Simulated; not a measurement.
# SiC (F-43m): Ta_Si, q = −1, part 2 of 2

One charge state (−1) of a substitutional impurity in SiC (F-43m), run in a cell of 54 host atoms with 1 Si taken out and 1 Ta put in.

Plane-wave PAW DFT, r2SCAN; relaxation and single points of a defect supercell at fixed charge in a uniform background.

So far: Starting point; Relaxation, r2SCAN.

### Step 3. Single point on the relaxed structure

Level of this step: plane-wave PAW DFT, r2SCAN; single point of a charged defect supercell on the structure relaxed with r2SCAN; PAW set soft_1.

This run also reports how far each state near the gap is spread.

qm1.point/input.yaml reads:

```yaml
crystal:
  checkpoint: "../qm1.relax.run"
  host: checkpoint
total_charge: -1
basis:
  ecutwfc: 500
  xc_grid: 2
hamiltonian:
  xc: r2scan
  pseudopotentials: { kind: paw, paw: { folder: soft_1 } }
kpoints:
  mp_grid: { grid: [2, 2, 2], shift: [0.5, 0.5, 0.5] }
scf:
  occupations: { method: fixed }
  max_iter: 80
output:
  forces: true
  eigenvalues: true
  charged_corrections:
    epsilon: 7.06
    static_epsilon: 10.43
    defect_position: [0.333333, 0.666667, 0.666667]
  eigenstates: { localisation: true }
  populations: true
  band_densities: [{ bands: [v1, v1] }, { bands: [c1, c1] }]
  write_density: true
  write_potential: true
  volumetric_format: npy
  elf: true
checkpoint:
  read: "../qm1.relax.run"
  write: "../qm1.point.run"
  compress: false
  write_wavefunctions: false
  write_every: 100000
```

Launch:

```
$ dft run input.yaml --threads 4 --pin off --max-ram 7536MiB --backend cpu --events-out ev --progress --plain --runs-dir out
```

Numbers of over 12 decimals in the logs are rounded to 6 here.

The program printed:

```text
[...]
Warning: at least one further symmetry operation maps every atom of the structure, as the run holds it, onto an atom to within 2.95e-5 (fractional), and is not used: no operation is sought that the atoms, as the run holds them, miss by more than 2.00e-5, [...]
crystal.checkpoint: the structure is that of <dir>, a `relax` run, at its step 7: its result, under r2scan at a charge of -1 e; 54 atoms read, 0 with a starting moment; crystal.structure_sha256 for this input is
[...]
Crystal: 54 atoms, lattice volume = 558.142 Å³
Basis set: ecut = 500 eV, 14163 PW (Γ), exchange–correlation on 144×144×144 points (8 copies of the dense FFT grid, shifted against one another)
Bands: 167, of which v1, the nominal top of the filled ones, is band 113 counted from 1 (112 counted from 0)
Symmetry: 1 space group operations
[...]
k-points: 4 of 8 (time reversal used)
[...]
SCF iter   1: F=—  HF=-33356.920762 eV  |F-HF|=—  |Δ(HF+E_count)|=         —  Δρ=1.46e-6  dr2=1.07e-8  dr2_τ=1.83e-9  ethr=1.49e-11  ⟨swp⟩=3.0  Hψ=1576  notcnv=0
[...]
SCF iter   2: F=-33356.920762 eV  HF=-33356.920762 eV  |F-HF|=1.30e-9  |Δ(HF+E_count)|=   2.32e-9  Δρ=9.11e-7  dr2=3.64e-9  dr2_τ=2.00e-10  ethr=4.71e-12  ⟨swp⟩=8.0  Hψ=3490  notcnv=0
SCF 1 converged in 2 iterations: F = -33356.920762 eV  dr2 = 3.64e-9
[...]
SCF converged after 2 iterations
Free energy (F): -33356.920762 eV
[...]
Internal energy: -33356.920762 eV  (E = F + TS)
E sigma→0 (E₀):  -33356.920762 eV
Fermi energy:    12.196596 eV
[...]
--- Forces (eV/Å), atoms counted from 1 ---
  atom   1  Si    -0.00090343     0.00055098     0.00077866
  atom   2  C     -0.00014445     0.00024811    -0.00023989
  [... 2 atoms left out ...]
  atom   5  Si    -0.00084948     0.00091911     0.00008966
  [... 7 atoms left out ...]
  atom  13  Si    -0.00209266     0.00101606     0.00166841
  [... 3 atoms left out ...]
  atom  17  Si    -0.00055634     0.00081016     0.00154906
  atom  18  C      0.00189370     0.00007856     0.00004095
  [... 2 atoms left out ...]
  atom  21  Si    -0.00002428     0.00105570    -0.00012097
  [... 8 atoms left out ...]
  atom  30  C      0.00176357    -0.00181858     0.00037035
  [... 3 atoms left out ...]
  atom  34  C      0.00022071    -0.00191035    -0.00022658
  atom  35  Ta    -0.00106456    -0.00000160    -0.00252981
  atom  36  C     -0.00024809    -0.00019778     0.00032302
  [... 14 atoms left out ...]
  atom  51  Si    -0.00021143     0.00017612     0.00187404
  [... 3 atoms left out ...]
  max |Σ_I F_I| component: 3.13e-3 eV/Å
--- Charged-cell corrections in eV (Makov–Payne, q = -1.000 e, ε = 7.060 of the electrons, 10.430 with the ions) ---
[...]
E_corr1          = +0.357746  (monopole, q²α_M/2εL)
  F Makov-Payne    = n/a  (the rows are of the electrons' constant alone; dft place-levels tells what screens the charge)
[...]
--- Band table (eV) ---
[...]
[... further k-points left out ...]
--- Löwdin populations: 54 sites ---
  site symbol       q [e]
     0     Si      2.9689
     1      C      4.9812
  [... 2 atoms left out ...]
     4     Si      2.9715
  [... 7 atoms left out ...]
    12     Si      2.9875
  [... 3 atoms left out ...]
    16     Si      2.9680
    17      C      4.9501
  [... 2 atoms left out ...]
    20     Si      2.9715
  [... 8 atoms left out ...]
    29      C      4.9585
  [... 3 atoms left out ...]
    33      C      4.9500
    34     Ta     11.8886
    35      C      4.9579
  [... 14 atoms left out ...]
    50     Si      2.9874
  [... 3 atoms left out ...]
  spilling = 0.010590 (of n_electrons = 226.000000)
--- Band densities, each state counted as filled ---
  window                                       electrons  max residual (eV)  cut levels
  bands: [v1, v1]                               2.000000             3.4e-9           0
  bands: [c1, c1]                               2.000000             1.1e-4           0
```

Wall time 26 s (4 threads of Arm Neoverse V1, shared host); peak memory 2.5 GiB; 1.7 min of CPU time.

States next to the filling edge at the first k-point, on the run's own zero (eigenstates.tsv). The participation number counts the atoms that a state is spread over, of 54; bands count from 0.

| spin | band | energy (eV) | occupation | participation | largest share on | share |
| --- | --- | --- | --- | --- | --- | --- |
| both | 107 | 8.977 | 2.00 | 39.2 | C36 | 0.06 |
| both | 108 | 9.039 | 2.00 | 40.3 | C32 | 0.05 |
| both | 109 | 9.066 | 2.00 | 38.5 | C24 | 0.06 |
| both | 110 | 9.511 | 2.00 | 36.3 | C2 | 0.04 |
| both | 111 | 9.514 | 2.00 | 36.1 | C44 | 0.04 |
| both | 112 | 12.197 | 2.00 | 9.6 | Ta35 | 0.30 |
| both | 113 | 12.299 | 0.00 | 8.3 | Ta35 | 0.32 |
| both | 114 | 12.381 | 0.00 | 33.4 | Ta35 | 0.10 |
| both | 115 | 12.645 | 0.00 | 25.1 | Ta35 | 0.15 |
| both | 116 | 12.675 | 0.00 | 28.5 | Ta35 | 0.14 |
| both | 117 | 13.056 | 0.00 | 42.6 | Ta35 | 0.08 |

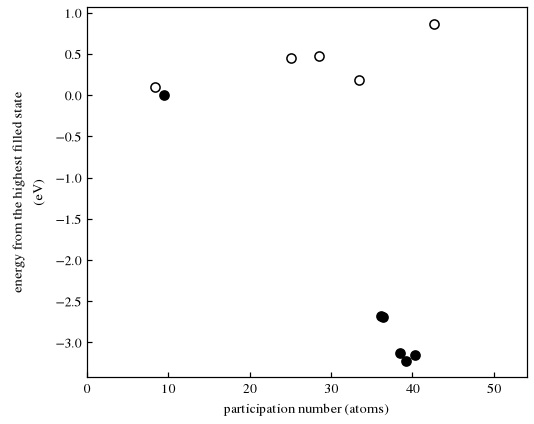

States next to the filling edge at the first k-point: energy against spread. Filled marks are occupied, open marks empty.

Under r2SCAN at the first k-point of a 2×2×2 shifted mesh, the highest filled state is spread over 10 of 54 atoms, and the lowest empty one, 0.10 eV above it, is spread over 8 of 54 atoms.

Valence electrons by atom (Löwdin), nearest atoms first, with the excess over far atoms of the same element, which can also hold differences between inequivalent host sites (the log counts sites from 0):

| atom | distance from the centre (Å) | electrons | excess |
| --- | --- | --- | --- |
| Ta35 | 0.07 | 11.889 | - |
| C18 | 2.00 | 4.950 | -0.034 |
| C34 | 2.01 | 4.950 | -0.034 |
| C36 | 2.05 | 4.958 | -0.026 |
| C30 | 2.05 | 4.958 | -0.026 |
| Si13 | 3.09 | 2.987 | 0.020 |
| Si5 | 3.09 | 2.971 | 0.004 |
| Si21 | 3.09 | 2.971 | 0.004 |

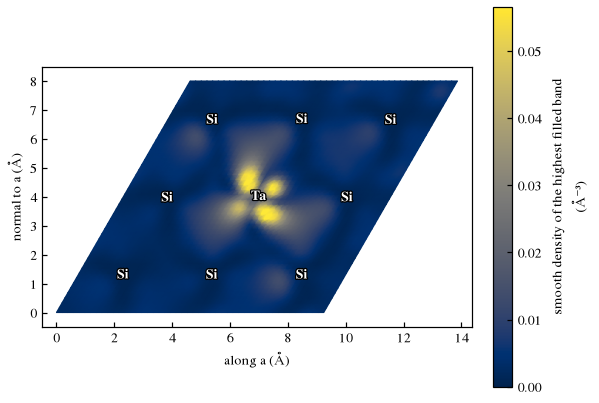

Smooth density of the highest filled band in the ac plane at fractional y = 0.667, through the centre, with atoms of Si and Ta within 0.45 Å of it.

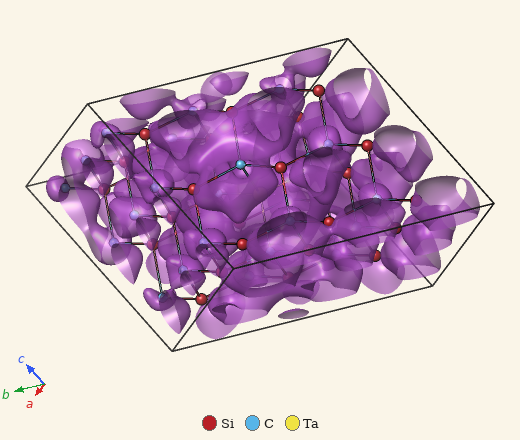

Surface of smooth density of the highest filled band = 0.0035 Å⁻³, which holds about 70 % of the integral of its size.

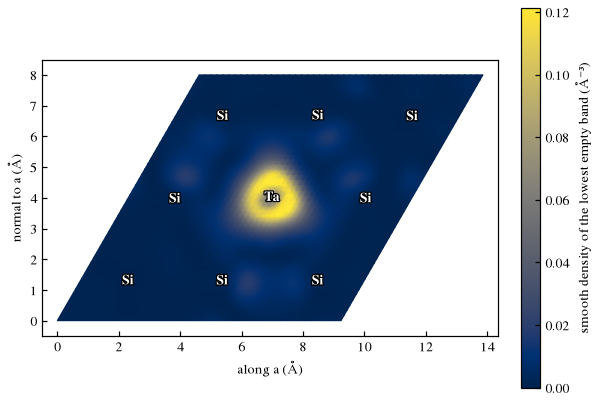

Smooth density of the lowest empty band in the ac plane at fractional y = 0.667, through the centre, with atoms of Si and Ta within 0.45 Å of it.

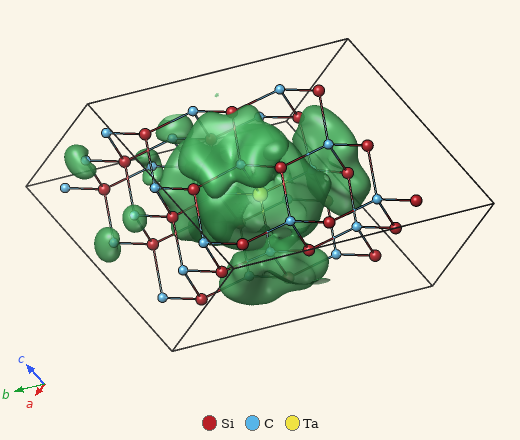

Surface of smooth density of the lowest empty band = 0.0051 Å⁻³, which holds about 70 % of the integral of its size.

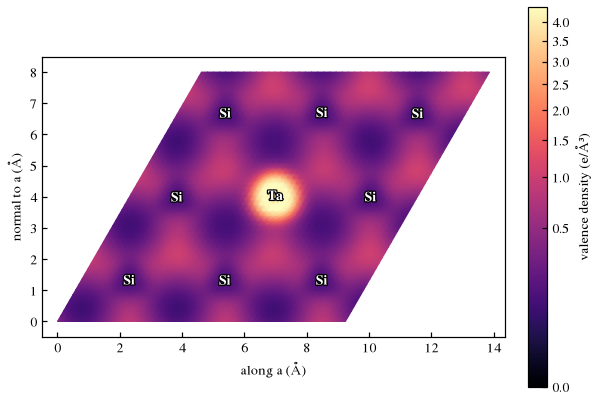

Valence density in the ac plane at fractional y = 0.667, through the centre, with atoms of Si and Ta within 0.45 Å of it. It is the smooth field of the valence electrons, not physical close to the nuclei. The colour scale is stretched toward low values.

From the caveats of place-levels on the r2SCAN run of this state at a 2×2×2 shifted mesh, each cut to its opening words:

- charge −1: it parts from the run at its places by a charge that spreads by about 2.3 Å along one vector (1.3 Å or more is wide), by its potential at epsilon 7.06, taken [...]
- charge −1: a band-filling correction moves a carrier to the host's band edge, which changes its energy by -0.681 eV

### Step 4. Outcome

```yaml
charge: −1
total_moment: none, the run has no spin polarisation
energy_gained_in_the_first_finished_relaxation_of_this_state_as_set_up: 3.25 eV, from the randomly displaced start
largest_displacement_from_the_ideal_sites: 0.17 Å
neighbours_of_ta35: C 2.01, C 2.02, C 2.04, C 2.04, Si 3.06, Si 3.06, Si 3.07, Si 3.07, Si 3.09, Si 3.09, Si 3.11, Si 3.12 Å
move_of_ta35_off_its_site: 0.06 Å
highest_filled_state_at_the_first_k_point: spread over 10 of 54 atoms
lowest_empty_state_at_the_first_k_point: 0.10 eV above it, spread over 8 of 54 atoms
```

**Reading.** At charge −1 the cell relaxes by 3.25 eV from its start (a figure that depends in part on that start) in its first finished relaxation; after the last one (r2SCAN) atoms stand up to 0.17 Å from the ideal sites; at the first k-point the highest filled state is spread over 10 of 54 atoms and the lowest empty one lies 0.10 eV above it. place-levels (r2SCAN) holds charge −1 at 0 μB (lowest) and 2 μB (0.49 eV over the lowest), and puts (0/−1) at 1.74 eV (with band filling) (no change of the lowest state) above the valence top, with a gap of 1.71 eV. The energy fell by 3.246 eV from the randomly displaced start; against the sites as typed, C36 ends farthest off, by 0.17 Å, once the mean shift is taken out. Against a neutral run at the same places, place-levels reads the difference in charge as wide (2.34 Å where it is widest against the cell, wide from 1.31 Å); the carrier so read can be that of either run. Under r2SCAN at a 2×2×2 shifted mesh, the place-levels run that reads this state adds a band-filling term of -0.68 eV, which it does where it finds carriers beyond a band edge of the host. What this leaves open: r2SCAN makes the gap too small and tends to spread out bound carriers; spin–orbit coupling, which can matter with heavy atoms, is left out.

[Logs are printed without paths, hosts, clocks, repeated set-up lines and the standing remarks that a program may print on its own settings, such as how far it seeks lower states.]

[Hosts, paths, dates, database ids (printed as entryN), source tags and the programs' standing remarks are cut or masked in the printed files.]

[A defect's name tells the site on which it was built; relaxed atoms can leave that site.]

[For some hosts the program warned that the k-mesh of the response run may be too coarse for force constants and the static dielectric constant; such warnings are not shown here.]
